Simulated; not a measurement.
# BrClF₂Ti: a short trajectory

Aim: follow BrClF₂Ti for 30 steps with a Nosé-Hoover thermostat (500 K) and see how far bonds stretch and how energy moves between motion and potential.

Program: an electronic-structure code, Gaussian basis. Level of theory: BLYP/6-31G* with D3(BJ) with three-body dispersion. These are calculated values, not measurements.

### 1 The relaxed structure

An earlier PBE0-D4 in a triple-zeta def2 set relaxation fixed the geometry.

SMILES `[F][Ti]([F])([Cl])[Br]`, 5 atoms, charge 0, spin multiplicity 1.

Atoms are counted from 1 here; the program's logs count them from 0.

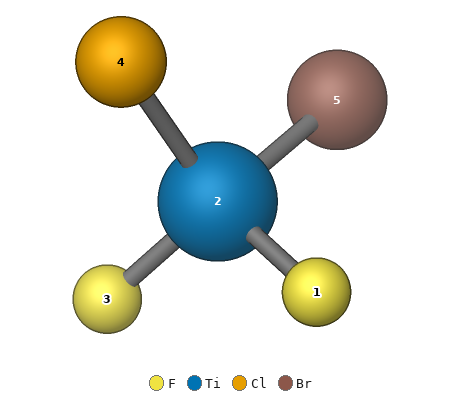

The structure; fluorine yellow, titanium blue, chlorine amber, bromine brown; atoms are numbered from 1 in the order of the file.

### 2 Dynamics

in.yaml

```yaml
crystal:
  periodic: [false, false, false]
  atoms:
    - {symbol: F, position_ang: [-0.057267, -0.294264, 1.771856]}
    - {symbol: Ti, position_ang: [0.065835, -0.100039, 0.054066]}
    - {symbol: F, position_ang: [1.426030, -1.003281, -0.527057]}
    - {symbol: Cl, position_ang: [-1.746242, -0.827128, -0.890871]}
    - {symbol: Br, position_ang: [0.361545, 2.151013, -0.449394]}
basis:
  gaussian: {orbitals: "6-31G*"}
hamiltonian: {xc: {name: BLYP}, dispersion: d3bjatm}
md: {timestep: 1 fs, n_steps: 30, ensemble: nvt_nose_hoover, temperature: 500, initial_velocities: maxwell_boltzmann, seed: 247}
```

Run with:

```sh
$ dft run in.yaml --threads 4 --pin off --events-out ev --progress --plain --max-ram 10444MiB
```

What it wrote:

```text
Functional definition: BLYP
  name "BLYP"
  cite "Becke, Phys. Rev. A 38, 3098 (1988) doi:10.1103/PhysRevA.38.3098"
  cite "Lee, Yang & Parr, Phys. Rev. B 37, 785 (1988) doi:10.1103/PhysRevB.37.785"
  parameter beta = 0.0042
  parameter a = 0.04918
  parameter b = 0.132
  parameter c = 0.2533
  parameter d = 0.349
  exchange = b88_x(beta = beta)
  correlation = lyp_c(a = a, b = b, c = c, d = d)
1239 factors; their error is unknown
mean field evaluation 1: about -111111.6941 eV, gradient 5.6e1 eV
mean field evaluation 2: about -110770.2977 eV, gradient 4.9e2 eV
mean field evaluation 4: about -111116.5308 eV, gradient 1.3e1 eV
mean field evaluation 8: about -111116.8600 eV, gradient 1.6e-1 eV
mean field evaluation 16: about -111116.8153 eV, gradient 1.8e-3 eV
mean field -111116.81527426 eV, -4083.4676436465 hartree, gradient 6.3e-5 eV, S^2 0.000000; 0 other end points of the search recorded, 0 dependent functions left out
the calculation of the forces begins
reference -111116.81566796 eV, -4083.4676581147 hartree; 46, 46 occupied and 74, 74 virtual orbitals, 1239 factors
md step     0: t =     0.00 fs  T =   500.0 K  F+E_penalty+E_count = -111117.15527010 eV  E_kin = 0.193890 eV  conserved = -111116.96138010 eV  (33 SCF iters)
these checks for a lower state are left out or cut short: starts, cluster_reference, orbital_swaps, neighbouring_geometries, increment
1239 factors; their error is unknown
mean field -111116.81731811 eV, -4083.4677187568 hartree, gradient 1.2e-5 eV, S^2 0.000000; 0 other end points of the search recorded, 0 dependent functions left out
the calculation of the forces begins
reference -111116.81771176 eV, -4083.4677332230 hartree; 46, 46 occupied and 74, 74 virtual orbitals, 1239 factors
md step     1: t =     1.00 fs  T =   504.3 K  F+E_penalty+E_count = -111117.15694278 eV  E_kin = 0.195569 eV  conserved = -111116.96137383 eV  (33 SCF iters)
these checks for a lower state are left out or cut short: starts, cluster_reference, orbital_swaps, neighbouring_geometries, increment
1239 factors; their error is unknown
mean field evaluation 32: about -111116.8165 eV, gradient 2.6e-5 eV
mean field -111116.81645392 eV, -4083.4676869982 hartree, gradient 1.2e-5 eV, S^2 0.000000; 0 other end points of the search recorded, 0 dependent functions left out
the calculation of the forces begins
reference -111116.81684751 eV, -4083.4677014623 hartree; 46, 46 occupied and 74, 74 virtual orbitals, 1239 factors
md step     2: t =     2.00 fs  T =   501.1 K  F+E_penalty+E_count = -111117.15568350 eV  E_kin = 0.194331 eV  conserved = -111116.96135263 eV  (33 SCF iters)
[... from here on, the SCF cycles and remarks between the steps are left out ...]
md step     3: t =     3.00 fs  T =   491.2 K  F+E_penalty+E_count = -111117.15178279 eV  E_kin = 0.190462 eV  conserved = -111116.96132028 eV  (33 SCF iters)
md step     4: t =     4.00 fs  T =   475.6 K  F+E_penalty+E_count = -111117.14571729 eV  E_kin = 0.184436 eV  conserved = -111116.96128063 eV  (33 SCF iters)
md step     5: t =     5.00 fs  T =   456.1 K  F+E_penalty+E_count = -111117.13808689 eV  E_kin = 0.176852 eV  conserved = -111116.96123726 eV  (33 SCF iters)
md step     6: t =     6.00 fs  T =   434.2 K  F+E_penalty+E_count = -111117.12955277 eV  E_kin = 0.168367 eV  conserved = -111116.96119241 eV  (33 SCF iters)
md step     7: t =     7.00 fs  T =   411.7 K  F+E_penalty+E_count = -111117.12078777 eV  E_kin = 0.159652 eV  conserved = -111116.96115162 eV  (33 SCF iters)
md step     8: t =     8.00 fs  T =   390.3 K  F+E_penalty+E_count = -111117.11242454 eV  E_kin = 0.151338 eV  conserved = -111116.96111707 eV  (33 SCF iters)
md step     9: t =     9.00 fs  T =   371.3 K  F+E_penalty+E_count = -111117.10502092 eV  E_kin = 0.143983 eV  conserved = -111116.96108794 eV  (33 SCF iters)
md step    10: t =    10.00 fs  T =   356.0 K  F+E_penalty+E_count = -111117.09904000 eV  E_kin = 0.138050 eV  conserved = -111116.96106659 eV  (33 SCF iters)
md step    11: t =    11.00 fs  T =   345.3 K  F+E_penalty+E_count = -111117.09482726 eV  E_kin = 0.133883 eV  conserved = -111116.96105379 eV  (33 SCF iters)
md step    12: t =    12.00 fs  T =   339.6 K  F+E_penalty+E_count = -111117.09259941 eV  E_kin = 0.131701 eV  conserved = -111116.96104876 eV  (33 SCF iters)
md step    13: t =    13.00 fs  T =   339.3 K  F+E_penalty+E_count = -111117.09244098 eV  E_kin = 0.131589 eV  conserved = -111116.96105162 eV  (33 SCF iters)
md step    14: t =    14.00 fs  T =   344.3 K  F+E_penalty+E_count = -111117.09430256 eV  E_kin = 0.133497 eV  conserved = -111116.96106295 eV  (34 SCF iters)
md step    15: t =    15.00 fs  T =   353.9 K  F+E_penalty+E_count = -111117.09800128 eV  E_kin = 0.137244 eV  conserved = -111116.96108161 eV  (35 SCF iters)
md step    16: t =    16.00 fs  T =   367.5 K  F+E_penalty+E_count = -111117.10323208 eV  E_kin = 0.142525 eV  conserved = -111116.96110923 eV  (34 SCF iters)
md step    17: t =    17.00 fs  T =   384.0 K  F+E_penalty+E_count = -111117.10956996 eV  E_kin = 0.148920 eV  conserved = -111116.96114137 eV  (34 SCF iters)
md step    18: t =    18.00 fs  T =   402.1 K  F+E_penalty+E_count = -111117.11649760 eV  E_kin = 0.155910 eV  conserved = -111116.96117909 eV  (34 SCF iters)
md step    19: t =    19.00 fs  T =   420.1 K  F+E_penalty+E_count = -111117.12341816 eV  E_kin = 0.162902 eV  conserved = -111116.96121963 eV  (33 SCF iters)
md step    20: t =    20.00 fs  T =   436.5 K  F+E_penalty+E_count = -111117.12969083 eV  E_kin = 0.169253 eV  conserved = -111116.96126269 eV  (34 SCF iters)
md step    21: t =    21.00 fs  T =   449.5 K  F+E_penalty+E_count = -111117.13465963 eV  E_kin = 0.174312 eV  conserved = -111116.96130233 eV  (34 SCF iters)
md step    22: t =    22.00 fs  T =   457.6 K  F+E_penalty+E_count = -111117.13770849 eV  E_kin = 0.177464 eV  conserved = -111116.96133733 eV  (34 SCF iters)
md step    23: t =    23.00 fs  T =   459.5 K  F+E_penalty+E_count = -111117.13830583 eV  E_kin = 0.178176 eV  conserved = -111116.96136409 eV  (34 SCF iters)
md step    24: t =    24.00 fs  T =   454.0 K  F+E_penalty+E_count = -111117.13606184 eV  E_kin = 0.176063 eV  conserved = -111116.96137841 eV  (34 SCF iters)
md step    25: t =    25.00 fs  T =   440.8 K  F+E_penalty+E_count = -111117.13078496 eV  E_kin = 0.170932 eV  conserved = -111116.96137780 eV  (34 SCF iters)
md step    26: t =    26.00 fs  T =   419.9 K  F+E_penalty+E_count = -111117.12252554 eV  E_kin = 0.162835 eV  conserved = -111116.96135983 eV  (34 SCF iters)
md step    27: t =    27.00 fs  T =   392.2 K  F+E_penalty+E_count = -111117.11160569 eV  E_kin = 0.152093 eV  conserved = -111116.96132430 eV  (33 SCF iters)
md step    28: t =    28.00 fs  T =   359.2 K  F+E_penalty+E_count = -111117.09861973 eV  E_kin = 0.139296 eV  conserved = -111116.96127337 eV  (33 SCF iters)
md step    29: t =    29.00 fs  T =   323.0 K  F+E_penalty+E_count = -111117.08439972 eV  E_kin = 0.125270 eV  conserved = -111116.96121142 eV  (33 SCF iters)
these checks for a lower state are left out or cut short: starts, cluster_reference, orbital_swaps, neighbouring_geometries, increment
1239 factors; their error is unknown
mean field -111116.74067747 eV, -4083.4649022652 hartree, gradient 1.5e-5 eV, S^2 0.000000; 0 other end points of the search recorded, 0 dependent functions left out
the calculation of the forces begins
reference -111116.74107411 eV, -4083.4649168413 hartree; 46, 46 occupied and 74, 74 virtual orbitals, 1239 factors
1239 factors; their error is unknown
mean field evaluation 256: about -111110.8882 eV, gradient 5.8e1 eV
mean field -111116.74067747 eV, -4083.4649022652 hartree, gradient 1.5e-5 eV, S^2 0.000000; 1 other end points of the search recorded, 0 dependent functions left out
the calculation of the forces begins
reference -111116.74107411 eV, -4083.4649168413 hartree; 46, 46 occupied and 74, 74 virtual orbitals, 1239 factors
md step    30: t =    30.00 fs  T =   286.3 K  F+E_penalty+E_count = -111117.06994382 eV  E_kin = 0.111008 eV  conserved = -111116.96114503 eV  (33 SCF iters)
Total energy: -111117.07034046 eV, -4083.4770171564 hartree
Atom 0 at    -0.147744    -0.244617     1.682640 Å, force     0.014831    -0.244196     1.697833 eV/Å
Atom 1 at     0.082103    -0.140657     0.010726 Å, force    -0.165842     0.584757    -1.839718 eV/Å
Atom 2 at     1.511744    -1.011270    -0.517432 Å, force    -0.276472     0.021023     0.134893 eV/Å
Atom 3 at    -1.847935    -0.934708    -0.840337 Å, force     0.546936     0.199578     0.021014 eV/Å
Atom 4 at     0.398049     2.213169    -0.426927 Å, force    -0.119453    -0.561163    -0.014022 eV/Å
Dipole moment:     0.113965    -0.060355     0.081364 e Å
```

Run time: 49 s. Hardware: 4 threads of Arm Neoverse V2, shared host.

### 3 The trajectory

One row in 2; energies are counted from the first frame:

| time (fs) | T (K) | potential (meV) | conserved (meV) | F1–Ti2 (Å) |
| --- | --- | --- | --- | --- |
| 0.0 | 500 | 0.0 | 0.00 | 1.733 |
| 2.0 | 501 | -0.4 | 0.03 | 1.752 |
| 4.0 | 476 | 9.6 | 0.10 | 1.770 |
| 6.0 | 434 | 25.7 | 0.19 | 1.785 |
| 8.0 | 390 | 42.8 | 0.26 | 1.797 |
| 10.0 | 356 | 56.2 | 0.31 | 1.805 |
| 12.0 | 340 | 62.7 | 0.33 | 1.808 |
| 14.0 | 344 | 61.0 | 0.32 | 1.807 |
| 16.0 | 368 | 52.0 | 0.27 | 1.800 |
| 18.0 | 402 | 38.8 | 0.20 | 1.789 |
| 20.0 | 436 | 25.6 | 0.12 | 1.774 |
| 22.0 | 458 | 17.6 | 0.04 | 1.757 |
| 24.0 | 454 | 19.2 | 0.00 | 1.739 |
| 26.0 | 420 | 32.7 | 0.02 | 1.720 |
| 28.0 | 359 | 56.6 | 0.11 | 1.704 |
| 30.0 | 286 | 85.3 | 0.23 | 1.691 |

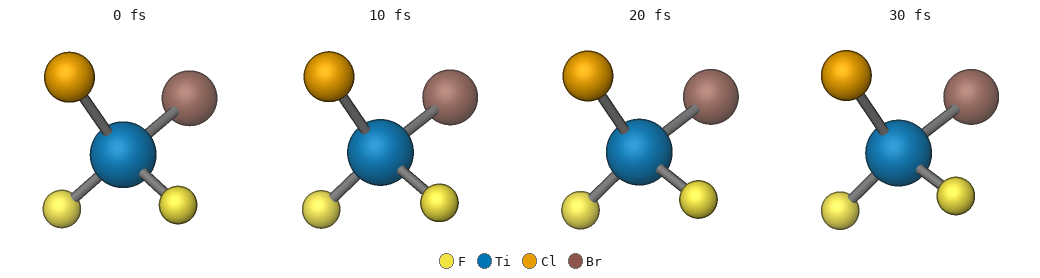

Four frames; sticks are those of the first frame.

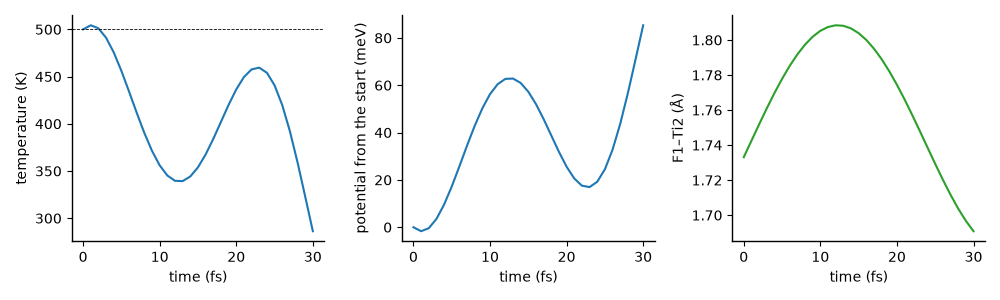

Temperature (the set value dashed), potential energy and the bond that swings most.

Positions (Å) and forces (eV/Å) at 30.0 fs:

```xyz
5

F    -0.148   -0.245    1.683    0.015   -0.244    1.698
Ti    0.082   -0.141    0.011   -0.166    0.585   -1.840
F     1.512   -1.011   -0.517   -0.276    0.021    0.135
Cl   -1.848   -0.935   -0.840    0.547    0.200    0.021
Br    0.398    2.213   -0.427   -0.119   -0.561   -0.014
```

### 4 Outcome

| quantity | value |
| --- | --- |
| length | 30 steps of 1.0 fs |
| temperature, first and last frame | 500, 286 K |
| temperature, second half | mean 400 K, from 286 to 459 K |
| swing of the potential | 87 meV |
| largest change of the conserved energy | 0.33 meV |
| range of F1–Ti2 | 1.691 to 1.808 Å |

What this shows: From 500 K at the start the temperature swings between 286 and 504 K: with 5 atoms it has no steady value yet; starting near a minimum, about half of the kinetic energy flows into the potential. The conserved energy moves by 0.33 meV, 0.4 % of the potential's swing, so the step is short enough for this stretch. F1–Ti2 swings most, by 0.12 Å; no bond breaks. A run of 30 fs gives no averages.
